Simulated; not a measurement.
# C10H11ClOTi: single points with varied inputs, part 2 of 2

Gaussian basis; the settings change from run to run. Earlier steps stand in the parts before.

**8. wB97X/cc-pVTZ**

This run has multiplicity 3, restricted open-shell orbitals, coordinates scaled by 0.96, finite nuclei, a point charge of 0.50 e beside it, the search for lower states set to light.

File in.yaml:

```yaml
crystal:
  periodic: [false, false, false]
  atoms:
    - {symbol: O, position_ang: [0.159478, -1.610935, -1.362650]}
    - {symbol: Ti, position_ang: [0.110117, -0.487840, 0.020326]}
    - {symbol: Cl, position_ang: [0.764349, -1.942451, 1.610791]}
    - {symbol: C, position_ang: [-1.907492, 0.219496, -0.768622]}
    - {symbol: C, position_ang: [-1.646386, 0.943416, 0.347209]}
    - {symbol: C, position_ang: [-1.619316, 0.097909, 1.397026]}
    - {symbol: C, position_ang: [-1.916446, -1.145769, 0.935213]}
    - {symbol: C, position_ang: [-2.104432, -1.065631, -0.390616]}
    - {symbol: C, position_ang: [2.016417, 0.513442, 0.879979]}
    - {symbol: C, position_ang: [2.362396, -0.082640, -0.288105]}
    - {symbol: C, position_ang: [1.705071, 0.545446, -1.285183]}
    - {symbol: C, position_ang: [0.919886, 1.495635, -0.737930]}
    - {symbol: C, position_ang: [1.128289, 1.482834, 0.609187]}
    - {symbol: H, position_ang: [1.000390, -1.844250, -1.657083]}
    - {symbol: H, position_ang: [-1.949666, 0.581548, -1.738855]}
    - {symbol: H, position_ang: [-1.477404, 1.964061, 0.382756]}
    - {symbol: H, position_ang: [-1.393392, 0.341634, 2.378677]}
    - {symbol: H, position_ang: [-1.929266, -2.011291, 1.500983]}
    - {symbol: H, position_ang: [-2.258767, -1.864372, -1.029618]}
    - {symbol: H, position_ang: [2.337171, 0.227049, 1.820506]}
    - {symbol: H, position_ang: [2.997623, -0.896071, -0.381051]}
    - {symbol: H, position_ang: [1.737550, 0.304433, -2.292258]}
    - {symbol: H, position_ang: [0.289456, 2.133453, -1.255958]}
    - {symbol: H, position_ang: [0.674373, 2.100876, 1.305295]}
basis:
  gaussian: {orbitals: cc-pVTZ, nuclear_model: gaussian, point_charges: [{charge: 0.50, position_ang: [6.274, -0.457, 0.959]}]}
magnetization: {spin_polarized: false, initial_magnetization: 2}
hamiltonian: {xc: {name: wB97X}}
scf: {lower_state_search: light}
```

The run is started by

```bash
dft run in.yaml --threads 11 --pin off --events-out ev --progress --plain --max-ram 110592MiB --backend cuda --devices 0, --max-vram 75GiB
```

Output (excerpt; [...] marks lines left out):

```text
Functional definition: wB97X
  name "wB97X"
  cite "Chai & Head-Gordon, J. Chem. Phys. 128, 084106 (2008) doi:10.1063/1.2834918"
  cite "Becke, J. Chem. Phys. 107, 8554 (1997) doi:10.1063/1.475007"
[...]
  # The coefficients of nought are those of the uniform gas.
[...]
      + exact_x_lr(omega)
[...]
      + integral(e_c_pw_opposite_spin*poly(b97_u_opposite, 1, cos1, cos2, cos3, cos4))
3310 factors; their error is unknown
769 factors; integrals over basis functions are off by at most 4.1e-6 eV
[...]
mean field -48234.52487687 eV, -1772.5860946898 hartree, gradient 9.3e-6 eV, S^2 2.000000; 6 other end points of the search recorded, 0 dependent functions left out
reference -48234.52481677 eV, -1772.5860924811 hartree; 60, 58 occupied and 526, 528 virtual orbitals, 3310 factors
Total energy: -48234.52481677 eV, -1772.5860924811 hartree
```

Run time: 15 s. Hardware: 1 × H100 with 11 threads of AMD EPYC 7R13, shared host.

**9. B97/def2-TZVPP**

Options: charge +1, multiplicity 2, restricted open-shell orbitals, atoms shaken by 0.08 Å, a grid of angular degree 47, high accuracy.

File in.yaml:

```yaml
crystal:
  periodic: [false, false, false]
  atoms:
    - {symbol: O, position_ang: [0.204149, -1.581700, -1.458110]}
    - {symbol: Ti, position_ang: [-0.002401, -0.429190, -0.032319]}
    - {symbol: Cl, position_ang: [0.680135, -2.025538, 1.594972]}
    - {symbol: C, position_ang: [-2.084632, 0.316875, -0.746682]}
    - {symbol: C, position_ang: [-1.693584, 0.946665, 0.256119]}
    - {symbol: C, position_ang: [-1.737567, 0.200607, 1.313054]}
    - {symbol: C, position_ang: [-2.025806, -1.123112, 0.963557]}
    - {symbol: C, position_ang: [-2.124877, -1.173925, -0.280118]}
    - {symbol: C, position_ang: [2.086706, 0.480156, 1.048914]}
    - {symbol: C, position_ang: [2.442719, -0.201097, -0.289219]}
    - {symbol: C, position_ang: [1.733791, 0.685369, -1.372821]}
    - {symbol: C, position_ang: [0.940707, 1.602064, -0.553804]}
    - {symbol: C, position_ang: [1.259294, 1.421609, 0.558579]}
    - {symbol: H, position_ang: [1.068205, -1.953713, -1.630587]}
    - {symbol: H, position_ang: [-2.037328, 0.608846, -1.849513]}
    - {symbol: H, position_ang: [-1.560896, 1.968007, 0.429569]}
    - {symbol: H, position_ang: [-1.306920, 0.444044, 2.545931]}
    - {symbol: H, position_ang: [-1.981581, -2.113058, 1.517187]}
    - {symbol: H, position_ang: [-2.443844, -1.733750, -1.049087]}
    - {symbol: H, position_ang: [2.358547, 0.259767, 1.842641]}
    - {symbol: H, position_ang: [3.201709, -1.010386, -0.361395]}
    - {symbol: H, position_ang: [1.880800, 0.447336, -2.522329]}
    - {symbol: H, position_ang: [0.374066, 2.275149, -1.166863]}
    - {symbol: H, position_ang: [0.794548, 2.116359, 1.294320]}
basis:
  gaussian: {orbitals: def2-TZVPP, final_grid: {core_spheres: 20, valence_spheres: 16, degree: 47}}
total_charge: 1
magnetization: {spin_polarized: false, initial_magnetization: 1}
hamiltonian: {xc: {name: B97}}
accuracy: high
```

The command is unchanged.

Output (excerpt; [...] marks lines left out):

```text
Functional definition: B97
  name "B97"
  cite "Becke, J. Chem. Phys. 107, 8554 (1997) doi:10.1063/1.475007"
[...]
      + integral(e_c_pw_opposite_spin*poly(b97_u_opposite, cos0, cos1, cos2))
10657 factors; integrals over basis functions are off by at most 7.5e-8 eV
[...]
mean field -48217.76704567 eV, -1771.9702557521 hartree, gradient 2.0e-8 eV, S^2 0.750000; 10 other end points of the search recorded, 0 dependent functions left out
reference -48217.76704912 eV, -1771.9702558789 hartree; 59, 58 occupied and 542, 543 virtual orbitals, 10657 factors
Total energy: -48217.76704912 eV, -1771.9702558789 hartree
```

It took 25 s on 1 × H100 with 11 threads of AMD EPYC 7R13, shared host; peak host memory 3 GiB.

**10. PBE-QIDH/def2-mTZVP**

Set apart from the defaults: atoms shaken by 0.03 Å.

File in.yaml:

```yaml
crystal:
  periodic: [false, false, false]
  atoms:
    - {symbol: O, position_ang: [0.132987, -1.654491, -1.429691]}
    - {symbol: Ti, position_ang: [0.117965, -0.467147, 0.067279]}
    - {symbol: Cl, position_ang: [0.784458, -2.027970, 1.696753]}
    - {symbol: C, position_ang: [-1.963004, 0.245178, -0.780247]}
    - {symbol: C, position_ang: [-1.714754, 0.994532, 0.335719]}
    - {symbol: C, position_ang: [-1.753869, 0.045562, 1.499941]}
    - {symbol: C, position_ang: [-2.009800, -1.124876, 1.019195]}
    - {symbol: C, position_ang: [-2.212297, -1.113008, -0.400897]}
    - {symbol: C, position_ang: [2.082404, 0.506091, 0.955179]}
    - {symbol: C, position_ang: [2.417144, -0.096032, -0.300810]}
    - {symbol: C, position_ang: [1.746276, 0.563495, -1.359981]}
    - {symbol: C, position_ang: [0.921388, 1.546725, -0.766402]}
    - {symbol: C, position_ang: [1.164140, 1.533558, 0.620297]}
    - {symbol: H, position_ang: [1.061219, -1.929052, -1.680555]}
    - {symbol: H, position_ang: [-2.067232, 0.665054, -1.857944]}
    - {symbol: H, position_ang: [-1.576046, 2.018267, 0.381100]}
    - {symbol: H, position_ang: [-1.427878, 0.369012, 2.468812]}
    - {symbol: H, position_ang: [-1.982939, -2.125263, 1.558165]}
    - {symbol: H, position_ang: [-2.347995, -1.888476, -1.062417]}
    - {symbol: H, position_ang: [2.431575, 0.224400, 1.914998]}
    - {symbol: H, position_ang: [3.120735, -0.930004, -0.383599]}
    - {symbol: H, position_ang: [1.873564, 0.295901, -2.393471]}
    - {symbol: H, position_ang: [0.314001, 2.217432, -1.261842]}
    - {symbol: H, position_ang: [0.708895, 2.253301, 1.371702]}
basis:
  gaussian: {orbitals: def2-mTZVP}
hamiltonian: {xc: {name: PBE-QIDH}}
```

Launched as before.

Output (excerpt; [...] marks lines left out):

```text
Functional definition: PBE-QIDH
  name "PBE-QIDH"
  cite "Brémond, Sancho-García, Pérez-Jiménez & Adamo, J. Chem. Phys. 141, 031101 (2014) doi:10.1063/1.4890314"
  cite "Perdew, Burke & Ernzerhof, Phys. Rev. Lett. 77, 3865 (1996) doi:10.1103/PhysRevLett.77.3865"
[...]
2883 factors; integrals over basis functions are off by at most 1.2e-3 eV
[...]
mean field -48182.81467229 eV, -1770.6857797219 hartree, gradient 2.3e-6 eV, S^2 0.000000; 0 other end points of the search recorded, 0 dependent functions left out
21 core orbitals not correlated: weight in the atoms' cores, before any rotation towards them, 1.000 or more for the frozen orbitals, at most 0.000 for the correlated occupied ones
reference -48182.81468994 eV, -1770.6857803704 hartree; 38, 38 occupied and 243, 243 virtual orbitals, 2883 factors
second order -66.28126316 eV of doubles, -0.00000000 eV of singles
Total energy: -48204.90844432 eV, -1771.4977108684 hartree
```

Wall time 2.3 s (1 × H100 with 11 threads of AMD EPYC 7R13, shared host).

**11. The runs in one table**

```csv
level,charge,multiplicity,geometry,functions,energy (eV),time
BHLYP/aug-cc-pVDZ,0,1,"relaxed, point charge",438,-48231.124,7.5 s
B2GP-PLYP/x2c-TZVPPall,0,1,relaxed,601,-48382.232,8.5 s
r2SCANh/def2-mTZVP,1,2,relaxed,302,-48224.818,4.4 s
r2SCAN/aug-cc-pVDZ,1,2,relaxed,438,-48219.778,9 s
wB97X/def2-TZVPD,0,1,shaken,603,-48234.065,7.5 s
wPBEh/pcseg-2,1,2,"relaxed, point charge",574,-48212.255,11 s
wB97X/cc-pVTZ,0,3,"scaled, point charge",586,-48234.525,15 s
B97/def2-TZVPP,1,2,shaken,601,-48217.767,25 s
PBE-QIDH/def2-mTZVP,0,1,shaken,302,-48204.908,2.3 s
```

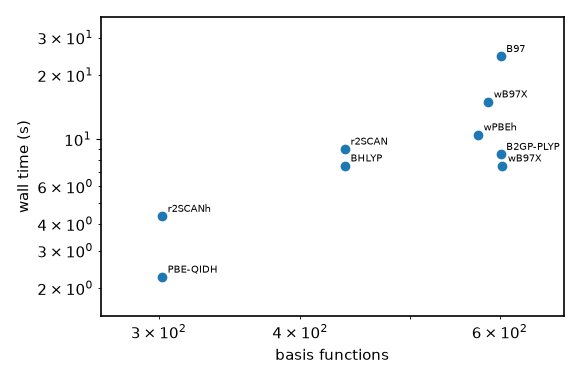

Wall time against the number of basis functions (shared host).

**12. Summary of results**

This closing draws on all 2 parts.

| quantity | value |
| --- | --- |
| runs | 9 |
| quickest | PBE-QIDH/def2-mTZVP, 2.3 s |
| slowest | B97/def2-TZVPP, 25 s |

What this shows: The runs differ in state or geometry as well as level, so their energies can't be set against each other. Run time spans a factor of 11, from PBE-QIDH/def2-mTZVP to B97/def2-TZVPP. The jobs differ in tasks and options as well as level. At the PBE0-D4/def2-TZVP geometry and in the same state, runs without warnings or point charges leave forces up to 0.43 eV/Å (B2GP-PLYP/x2c-TZVPPall).
